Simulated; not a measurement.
Geometry relaxation of Si₂H₈O

System: Si₂H₈O.
Method: RKS PBE0-D4/def2-SVP.

The input holds or restrains some coordinates. Forces given for the steps count only the free coordinates. Figures and captions count atoms from 1; the log counts them from 0 in places.

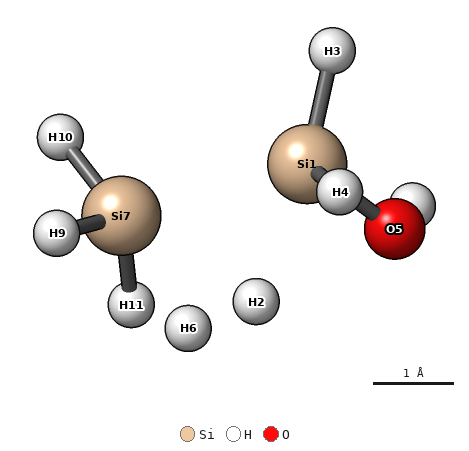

*The input geometry (ball-and-stick view, seen at a tilt; atoms are numbered from 1 in the order of the input).*

Bond lengths as drawn: H–O 0.95 Å, H–Si 1.46 to 1.48 Å and O–Si 1.64 Å.

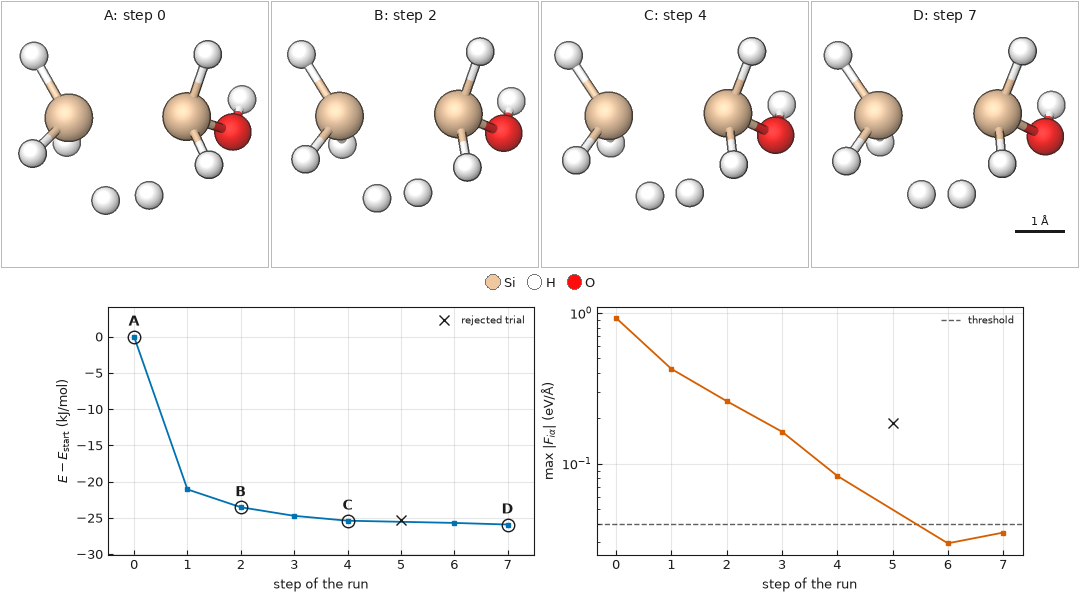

*Frames of the restrained relaxation (ball-and-stick view, seen at a tilt) above the curves, on which the letters mark them (the first geometry is step 0 here and step 1 in the log).*

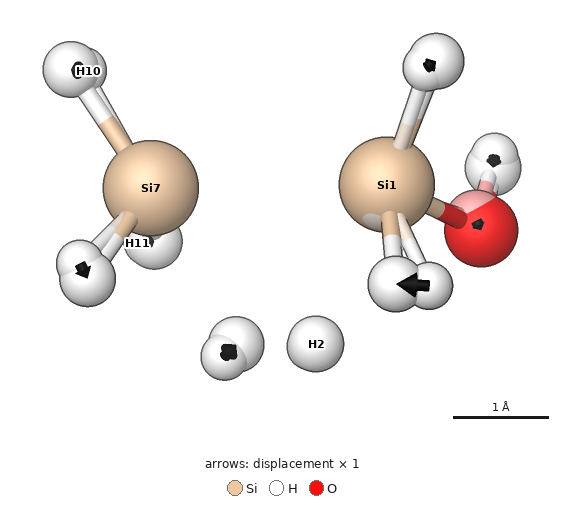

*Start (faint) and end (solid) with the displacements as black arrows, at true length (ball-and-stick view, seen at a tilt). The two geometries are laid on each other by the best rigid fit.*

The largest move after the best rigid fit is that of H4, 0.35 Å. By element the largest moves are H 0.35 Å, O 0.11 Å, Si 0.08 Å. Distances before and after: Si7–H9 1.464 → 1.495 Å, Si1–H3 1.474 → 1.503 Å, Si1–O5 1.643 → 1.671 Å, Si7–H10 1.482 → 1.506 Å. Among the angles that change: H9–Si7–H11 116.9° → 110.8°, Si1–O5–H8 120.6° → 114.7°, H4–Si1–O5 101.6° → 107.1°. The energy falls by 25.9 kJ/mol in 7 geometry steps. Largest force component: 0.93 eV/Å at the start, 0.035 eV/Å at the end. The line search rejected the trial step at point 5 (counted from 0) and went back. (Atoms are counted from 1 in the order of the input.)

These pictures come from the run below.

**Input**
```yaml
crystal:
  periodic: [false, false, false]
  atoms:
    - {symbol: Si, position_ang: [-0.461500, 0.563500, 0.946000]}
    - {symbol: H, position_ang: [-0.714800, -1.154900, 0.216800]}
    - {symbol: H, position_ang: [-0.398000, 1.983000, 1.336800]}
    - {symbol: H, position_ang: [-1.792800, 0.109900, 1.383400]}
    - {symbol: O, position_ang: [0.522500, -0.259100, 1.972500]}
    - {symbol: H, position_ang: [-0.433900, -1.430200, -0.670900]}
    - {symbol: Si, position_ang: [0.348600, 0.089100, -1.465900]}
    - {symbol: H, position_ang: [1.388900, 0.071500, 2.180400]}
    - {symbol: H, position_ang: [-0.860500, -0.159600, -2.253800]}
    - {symbol: H, position_ang: [1.045300, 1.166800, -2.207900]}
    - {symbol: H, position_ang: [1.356100, -0.980100, -1.437600]}
basis:
  gaussian: {orbitals: def2-SVP}
hamiltonian: {xc: pbe0, dispersion: d4}
relax: {f_tol: 0.04, max_steps: 150, escape_saddle: false, constraints: [{distance: [0, 6]}, {distance: [1, 5]}, {distance: [0, 1]}, {distance: [5, 6]}]}
```

Command:
```bash
dft run in.yaml --threads 4 --pin off --events-out ev --progress --plain --max-ram 9574MiB
```

**What the program printed**
```
Functional definition: PBE0
  name "PBE0"
  cite "Adamo & Barone, J. Chem. Phys. 110, 6158 (1999) doi:10.1063/1.478522"
  cite "Perdew, Burke & Ernzerhof, Phys. Rev. Lett. 77, 3865 (1996) doi:10.1103/PhysRevLett.77.3865"
  parent pbe
  parameter a = 0.25
  parameter kappa = 0.804
  parameter beta = 0.06672455060314922
  exchange = (1 - a)*pbe_x(kappa = kappa, mu = beta*pi^2/3) + a*exact_x
  correlation = pbe_c(beta = beta)
922 factors; integrals over basis functions are off by at most 5.3e-4 eV
mean field evaluation 1: about -17910.9776 eV, gradient 4.5e1 eV
mean field evaluation 2: about -17904.0036 eV, gradient 7.5e1 eV
mean field evaluation 4: about -17914.4884 eV, gradient 1.4e0 eV
mean field evaluation 8: about -17914.4958 eV, gradient 1.1e-2 eV
mean field -17914.49584030 eV, -658.3455792497 hartree, gradient 2.5e-5 eV, S^2 0.000000; 0 other end points of the search recorded, 0 dependent functions left out
the calculation of the forces begins
reference -17914.49586786 eV, -658.3455802624 hartree; 22, 22 occupied and 68, 68 virtual orbitals, 922 factors
relax step   1: F+E_penalty+E_count = -17914.68750394 eV  Δ(F+E_penalty+E_count) = +0.000e0 eV  max|allowed force component| = 9.267e-1 eV/Å  Δτ_max = 0.0000 Å  (23 SCF iters, accepted)
  distance Si 0 - Si 6 held at 2.588161 Å   reaction = +2.3929e0 eV/Å
  distance H 1 - H 5 held at 0.970931 Å   reaction = +2.9285e0 eV/Å
  distance Si 0 - H 1 held at 1.883824 Å   reaction = -2.1038e0 eV/Å
  distance H 5 - Si 6 held at 1.884835 Å   reaction = -2.0527e0 eV/Å
these checks for a lower state are left out or cut short: starts, cluster_reference, orbital_swaps, neighbouring_geometries, increment
922 factors; integrals over basis functions are off by at most 6.0e-4 eV
mean field evaluation 16: about -17914.7145 eV, gradient 7.8e-2 eV
mean field -17914.71369332 eV, -658.3535852005 hartree, gradient 6.5e-5 eV, S^2 0.000000; 0 other end points of the search recorded, 0 dependent functions left out
the calculation of the forces begins
reference -17914.71372101 eV, -658.3535862181 hartree; 22, 22 occupied and 68, 68 virtual orbitals, 922 factors
relax step   2: F+E_penalty+E_count = -17914.90581740 eV  Δ(F+E_penalty+E_count) = -2.183e-1 eV  max|allowed force component| = 4.254e-1 eV/Å  Δτ_max = 0.1949 Å  (21 SCF iters, accepted)
  distance Si 0 - Si 6 held at 2.588161 Å   reaction = +2.0414e0 eV/Å
  distance H 1 - H 5 held at 0.970931 Å   reaction = +3.0688e0 eV/Å
  distance Si 0 - H 1 held at 1.883824 Å   reaction = -1.7070e0 eV/Å
  distance H 5 - Si 6 held at 1.884835 Å   reaction = -1.7392e0 eV/Å
these checks for a lower state are left out or cut short: starts, cluster_reference, orbital_swaps, neighbouring_geometries, increment
922 factors; integrals over basis functions are off by at most 6.1e-4 eV
mean field -17914.73850467 eV, -658.3544970006 hartree, gradient 1.5e-5 eV, S^2 0.000000; 0 other end points of the search recorded, 0 dependent functions left out
the calculation of the forces begins
reference -17914.73853229 eV, -658.3544980157 hartree; 22, 22 occupied and 68, 68 virtual orbitals, 922 factors
relax step   3: F+E_penalty+E_count = -17914.93132832 eV  Δ(F+E_penalty+E_count) = -2.551e-2 eV  max|allowed force component| = 2.600e-1 eV/Å  Δτ_max = 0.0653 Å  (23 SCF iters, accepted)
  distance Si 0 - Si 6 held at 2.588161 Å   reaction = +2.0024e0 eV/Å
  distance H 1 - H 5 held at 0.970931 Å   reaction = +3.0863e0 eV/Å
  distance Si 0 - H 1 held at 1.883824 Å   reaction = -1.6703e0 eV/Å
  distance H 5 - Si 6 held at 1.884835 Å   reaction = -1.7019e0 eV/Å
these checks for a lower state are left out or cut short: starts, cluster_reference, orbital_swaps, neighbouring_geometries, increment
922 factors; integrals over basis functions are off by at most 6.1e-4 eV
mean field -17914.75140978 eV, -658.3549712548 hartree, gradient 1.7e-5 eV, S^2 0.000000; 0 other end points of the search recorded, 0 dependent functions left out
the calculation of the forces begins
reference -17914.75143737 eV, -658.3549722686 hartree; 22, 22 occupied and 68, 68 virtual orbitals, 922 factors
relax step   4: F+E_penalty+E_count = -17914.94362510 eV  Δ(F+E_penalty+E_count) = -1.230e-2 eV  max|allowed force component| = 1.630e-1 eV/Å  Δτ_max = 0.0630 Å  (23 SCF iters, accepted)
  distance Si 0 - Si 6 held at 2.588161 Å   reaction = +1.8868e0 eV/Å
  distance H 1 - H 5 held at 0.970931 Å   reaction = +3.0684e0 eV/Å
  distance Si 0 - H 1 held at 1.883824 Å   reaction = -1.7108e0 eV/Å
  distance H 5 - Si 6 held at 1.884835 Å   reaction = -1.7142e0 eV/Å
these checks for a lower state are left out or cut short: starts, cluster_reference, orbital_swaps, neighbouring_geometries, increment
922 factors; integrals over basis functions are off by at most 5.9e-4 eV
mean field evaluation 32: about -17914.7582 eV, gradient 2.4e-2 eV
mean field -17914.75818901 eV, -658.3552203867 hartree, gradient 1.1e-5 eV, S^2 0.000000; 0 other end points of the search recorded, 0 dependent functions left out
the calculation of the forces begins
reference -17914.75821648 eV, -658.3552213965 hartree; 22, 22 occupied and 68, 68 virtual orbitals, 922 factors
relax step   5: F+E_penalty+E_count = -17914.95057760 eV  Δ(F+E_penalty+E_count) = -6.952e-3 eV  max|allowed force component| = 8.294e-2 eV/Å  Δτ_max = 0.0553 Å  (23 SCF iters, accepted)
  distance Si 0 - Si 6 held at 2.588161 Å   reaction = +1.9276e0 eV/Å
  distance H 1 - H 5 held at 0.970931 Å   reaction = +3.1093e0 eV/Å
  distance Si 0 - H 1 held at 1.883824 Å   reaction = -1.6963e0 eV/Å
  distance H 5 - Si 6 held at 1.884835 Å   reaction = -1.7053e0 eV/Å
these checks for a lower state are left out or cut short: starts, cluster_reference, orbital_swaps, neighbouring_geometries, increment
922 factors; integrals over basis functions are off by at most 5.8e-4 eV
mean field -17914.75724865 eV, -658.3551858294 hartree, gradient 1.0e-5 eV, S^2 0.000000; 0 other end points of the search recorded, 0 dependent functions left out
the calculation of the forces begins
reference -17914.75727597 eV, -658.3551868334 hartree; 22, 22 occupied and 68, 68 virtual orbitals, 922 factors
relax step   6: F+E_penalty+E_count = -17914.94976694 eV  Δ(F+E_penalty+E_count) = +8.107e-4 eV  max|allowed force component| = 1.869e-1 eV/Å  Δτ_max = 0.0436 Å  (23 SCF iters, rejected (line search))
  distance Si 0 - Si 6 held at 2.588161 Å   reaction = +1.9909e0 eV/Å
  distance H 1 - H 5 held at 0.970931 Å   reaction = +3.1379e0 eV/Å
  distance Si 0 - H 1 held at 1.883824 Å   reaction = -1.6401e0 eV/Å
  distance H 5 - Si 6 held at 1.884835 Å   reaction = -1.7129e0 eV/Å
these checks for a lower state are left out or cut short: starts, cluster_reference, orbital_swaps, neighbouring_geometries, increment
922 factors; integrals over basis functions are off by at most 5.8e-4 eV
mean field -17914.76133753 eV, -658.3553360927 hartree, gradient 2.7e-5 eV, S^2 0.000000; 0 other end points of the search recorded, 0 dependent functions left out
the calculation of the forces begins
reference -17914.76136493 eV, -658.3553370999 hartree; 22, 22 occupied and 68, 68 virtual orbitals, 922 factors
relax step   7: F+E_penalty+E_count = -17914.95375529 eV  Δ(F+E_penalty+E_count) = -3.178e-3 eV  max|allowed force component| = 2.958e-2 eV/Å  Δτ_max = 0.0212 Å  (23 SCF iters, accepted)
  distance Si 0 - Si 6 held at 2.588161 Å   reaction = +1.9513e0 eV/Å
  distance H 1 - H 5 held at 0.970931 Å   reaction = +3.1257e0 eV/Å
  distance Si 0 - H 1 held at 1.883824 Å   reaction = -1.6801e0 eV/Å
  distance H 5 - Si 6 held at 1.884835 Å   reaction = -1.6888e0 eV/Å
these checks for a lower state are left out or cut short: starts, cluster_reference, orbital_swaps, neighbouring_geometries, increment
922 factors; integrals over basis functions are off by at most 5.7e-4 eV
mean field -17914.76362973 eV, -658.3554203295 hartree, gradient 1.2e-5 eV, S^2 0.000000; 0 other end points of the search recorded, 0 dependent functions left out
the calculation of the forces begins
reference -17914.76365701 eV, -658.3554213323 hartree; 22, 22 occupied and 68, 68 virtual orbitals, 922 factors
relax step   8: F+E_penalty+E_count = -17914.95605159 eV  Δ(F+E_penalty+E_count) = -2.296e-3 eV  max|allowed force component| = 3.485e-2 eV/Å  Δτ_max = 0.0376 Å  (22 SCF iters, accepted)
  distance Si 0 - Si 6 held at 2.588161 Å   reaction = +1.9658e0 eV/Å
  distance H 1 - H 5 held at 0.970931 Å   reaction = +3.1580e0 eV/Å
  distance Si 0 - H 1 held at 1.883824 Å   reaction = -1.6697e0 eV/Å
  distance H 5 - Si 6 held at 1.884835 Å   reaction = -1.6624e0 eV/Å
922 factors; integrals over basis functions are off by at most 5.7e-4 eV
mean field evaluation 64: about -17914.7636 eV, gradient 2.6e-5 eV
mean field -17914.76362973 eV, -658.3554203295 hartree, gradient 1.2e-5 eV, S^2 0.000000; 1 other end points of the search recorded, 0 dependent functions left out
the calculation of the forces begins
reference -17914.76365701 eV, -658.3554213323 hartree; 22, 22 occupied and 68, 68 virtual orbitals, 922 factors
Total energy: -17914.95607888 eV, -658.3624927055 hartree
Atom 0 at    -0.395017     0.601331     0.967040 Å, force     0.822057     1.166702    -1.242077 eV/Å
Atom 1 at    -0.732554    -1.116020     0.270212 Å, force     1.199209    -2.364065    -3.266006 eV/Å
Atom 2 at    -0.331747     2.028384     1.435462 Å, force     0.008520     0.001789     0.006720 eV/Å
Atom 3 at    -1.812305     0.135195     1.031455 Å, force     0.003094     0.012062     0.004100 eV/Å
Atom 4 at     0.483174    -0.346584     2.026970 Å, force    -0.020490     0.013779    -0.024472 eV/Å
Atom 5 at    -0.268641    -1.368068    -0.544626 Å, force    -2.032056    -0.516678     3.472328 eV/Å
Atom 6 at     0.322440     0.157909    -1.479838 Å, force    -0.013324     1.691207     1.037006 eV/Å
Atom 7 at     1.388226    -0.055730     2.171191 Å, force     0.034848     0.003720     0.032455 eV/Å
Atom 8 at    -0.918425    -0.307900    -2.170703 Å, force    -0.011630    -0.010747    -0.009486 eV/Å
Atom 9 at     0.945084     1.226808    -2.339497 Å, force     0.002295     0.003337    -0.004168 eV/Å
Atom 10 at     1.319666    -0.955425    -1.367866 Å, force     0.007479    -0.001106    -0.006401 eV/Å
Dipole moment:     0.175150     0.068728     0.055277 e Å
```

**Trajectory as extended XYZ (Å, eV, eV/Å), 8 frames, from step=1 to step=8**
```
11
Properties=species:S:1:pos:R:3:forces:R:3 step=1 energy=-17914.68750
Si   -0.4615    0.5635    0.9460    1.2247   1.5923  -1.1964
H    -0.7148   -1.1549    0.2168    0.5941  -2.4910  -3.5616
H    -0.3980    1.9830    1.3368   -0.0211   0.6749  -0.0015
H    -1.7928    0.1099    1.3834   -0.5264  -0.3335  -0.5260
O     0.5225   -0.2591    1.9725    0.1053  -0.9267   0.5459
H    -0.4339   -1.4302   -0.6709   -1.5814  -0.6540   3.5287
Si    0.3486    0.0891   -1.4659   -0.0572   2.4425   1.4179
H     1.3889    0.0715    2.1804    0.4859   0.2449  -0.0225
H    -0.8605   -0.1596   -2.2538   -0.5178  -0.4149  -0.1974
H     1.0453    1.1668   -2.2079    0.2061   0.4363  -0.2654
H     1.3561   -0.9801   -1.4376    0.0879  -0.5707   0.2784
11
Properties=species:S:1:pos:R:3:forces:R:3 step=2 energy=-17914.90582
Si   -0.4022    0.5836    0.9752    0.4083   1.2480  -1.2960
H    -0.7000   -1.1071    0.1995    0.5159  -2.4938  -3.5118
H    -0.3814    2.0339    1.3478   -0.0089   0.0999   0.0892
H    -1.7955    0.0455    1.1995    0.2369   0.1322  -0.1888
O     0.5491   -0.2846    2.0139    0.0372  -0.3848   0.2752
H    -0.4098   -1.4140   -0.6747   -1.5093  -0.4803   3.5316
Si    0.3127    0.1339   -1.4713    0.2709   1.7626   1.3156
H     1.4279    0.0321    2.2231    0.1661   0.1245  -0.0579
H    -0.9085   -0.2320   -2.2406   -0.1178  -0.0856   0.0215
H     1.0297    1.2096   -2.2386   -0.0048   0.0728  -0.1414
H     1.2779   -1.0011   -1.3339    0.0056   0.0045  -0.0373
11
Properties=species:S:1:pos:R:3:forces:R:3 step=3 energy=-17914.93133
Si   -0.4105    0.5979    0.9832    0.7503   1.1785  -1.2938
H    -0.7534   -1.0759    0.1898    0.8721  -2.5689  -3.3326
H    -0.3988    2.0496    1.3857   -0.0121  -0.0795   0.0621
H    -1.8048    0.0517    1.1421    0.1835   0.1266  -0.0521
O     0.5525   -0.3021    1.9949    0.0309  -0.1594   0.2600
H    -0.3753   -1.4080   -0.6405   -1.7934  -0.3382   3.4037
Si    0.3304    0.1389   -1.4538    0.0292   1.7380   1.0792
H     1.4484   -0.0011    2.1709   -0.0470   0.0644  -0.0877
H    -0.9096   -0.2668   -2.1888    0.0476   0.0249  -0.0062
H     1.0209    1.2134   -2.2628   -0.0432  -0.0400  -0.0304
H     1.3000   -0.9976   -1.3209   -0.0178   0.0536  -0.0020
11
Properties=species:S:1:pos:R:3:forces:R:3 step=4 energy=-17914.94362
Si   -0.3880    0.5976    0.9801    0.8308   1.2522  -1.1233
H    -0.7583   -1.0748    0.1962    1.0567  -2.5464  -3.2174
H    -0.3906    2.0450    1.4081    0.0384  -0.1081  -0.0043
H    -1.7854    0.0780    1.0882    0.0017   0.0279   0.0027
O     0.5259   -0.3067    2.0437    0.0825  -0.0410   0.0222
H    -0.3269   -1.4027   -0.6095   -1.9300  -0.3299   3.3501
Si    0.3214    0.1453   -1.4675    0.0682   1.7569   0.9665
H     1.4376   -0.0357    2.2010   -0.1630   0.0247  -0.0888
H    -0.9223   -0.2788   -2.1902    0.0601   0.0283   0.0558
H     0.9860    1.2141   -2.3128   -0.0574  -0.0791   0.0621
H     1.3005   -0.9813   -1.3378    0.0122   0.0145  -0.0256
11
Properties=species:S:1:pos:R:3:forces:R:3 step=5 energy=-17914.95058
Si   -0.3951    0.6079    0.9737    0.8782   1.1837  -1.1461
H    -0.7341   -1.0879    0.2266    1.1393  -2.5189  -3.2192
H    -0.3786    2.0463    1.4212    0.0426  -0.0631  -0.0071
H    -1.7987    0.1099    1.0646   -0.0310  -0.0026  -0.0097
O     0.5017   -0.3216    2.0325    0.0245  -0.0091   0.0241
H    -0.2833   -1.3967   -0.5760   -1.9912  -0.3566   3.3812
Si    0.3214    0.1482   -1.4705    0.0047   1.7826   0.9904
H     1.4176   -0.0643    2.1800   -0.0829   0.0365  -0.0522
H    -0.9266   -0.2836   -2.1741    0.0225  -0.0070   0.0159
H     0.9689    1.2144   -2.3245   -0.0308  -0.0360   0.0290
H     1.3068   -0.9728   -1.3538    0.0242  -0.0096  -0.0063
11
Properties=species:S:1:pos:R:3:forces:R:3 step=6 energy=-17914.94977 accepted=F
Si   -0.3894    0.6044    0.9772    0.6858   1.1396  -1.3097
H    -0.7374   -1.0879    0.2264    1.1193  -2.5226  -3.2495
H    -0.3354    2.0406    1.4192    0.0286  -0.0306   0.0478
H    -1.7958    0.1187    1.0750   -0.0663   0.0354  -0.0256
O     0.4906   -0.3493    2.0252   -0.0211   0.0207   0.0173
H    -0.2929   -1.3959   -0.5800   -1.9785  -0.3628   3.4024
Si    0.3171    0.1492   -1.4707    0.0173   1.7897   1.0379
H     1.3883   -0.0420    2.1666    0.1869  -0.0054   0.0803
H    -0.9129   -0.3121   -2.1837   -0.0093   0.0000   0.0142
H     0.9475    1.2259   -2.3215   -0.0054  -0.0300   0.0076
H     1.3201   -0.9517   -1.3340    0.0427  -0.0339  -0.0224
11
Properties=species:S:1:pos:R:3:forces:R:3 step=7 energy=-17914.95375
Si   -0.3957    0.6037    0.9726    0.8473   1.1707  -1.1926
H    -0.7369   -1.0971    0.2380    1.1563  -2.4679  -3.2379
H    -0.3592    2.0381    1.4235    0.0211  -0.0186   0.0072
H    -1.8043    0.1160    1.0584   -0.0121   0.0089  -0.0095
O     0.4960   -0.3295    2.0324   -0.0159  -0.0178  -0.0008
H    -0.2832   -1.3882   -0.5696   -2.0011  -0.4131   3.4112
Si    0.3225    0.1515   -1.4725    0.0047   1.7428   1.0256
H     1.4070   -0.0557    2.1726    0.0006   0.0251  -0.0072
H    -0.9225   -0.2913   -2.1719    0.0030  -0.0128  -0.0003
H     0.9619    1.2176   -2.3276   -0.0128  -0.0079   0.0081
H     1.3141   -0.9651   -1.3561    0.0088  -0.0094  -0.0038
11
Properties=species:S:1:pos:R:3:forces:R:3 step=8 energy=-17914.95605
Si   -0.3950    0.6013    0.9670    0.8221   1.1667  -1.2421
H    -0.7326   -1.1160    0.2702    1.1992  -2.3641  -3.2660
H    -0.3317    2.0284    1.4355    0.0085   0.0018   0.0067
H    -1.8123    0.1352    1.0315    0.0031   0.0121   0.0041
O     0.4832   -0.3466    2.0270   -0.0205   0.0138  -0.0245
H    -0.2686   -1.3681   -0.5446   -2.0321  -0.5167   3.4723
Si    0.3224    0.1579   -1.4798   -0.0133   1.6912   1.0370
H     1.3882   -0.0557    2.1712    0.0348   0.0037   0.0325
H    -0.9184   -0.3079   -2.1707   -0.0116  -0.0107  -0.0095
H     0.9451    1.2268   -2.3395    0.0023   0.0033  -0.0042
H     1.3197   -0.9554   -1.3679    0.0075  -0.0011  -0.0064
```

**Key numbers**

| quantity | value |
| --- | --- |
| outcome | converged under the restraints of the input |
| total energy | −17914.9561 eV |
| mean-field energy | −17914.7637 eV |
| dispersion energy | −0.1924 eV |
| SCF solution under orbital rotations | stable |
| largest force (length of the vector) at the end, held atoms and coordinates included | 4.206 eV/Å |
| dipole moment | 0.94 D |
| hardware | 4 threads of Arm Neoverse V1, 23 GiB of memory available, shared host |
| wall time | 9.5 s (CPU time 32 s) |
| peak memory | 0.18 GiB |
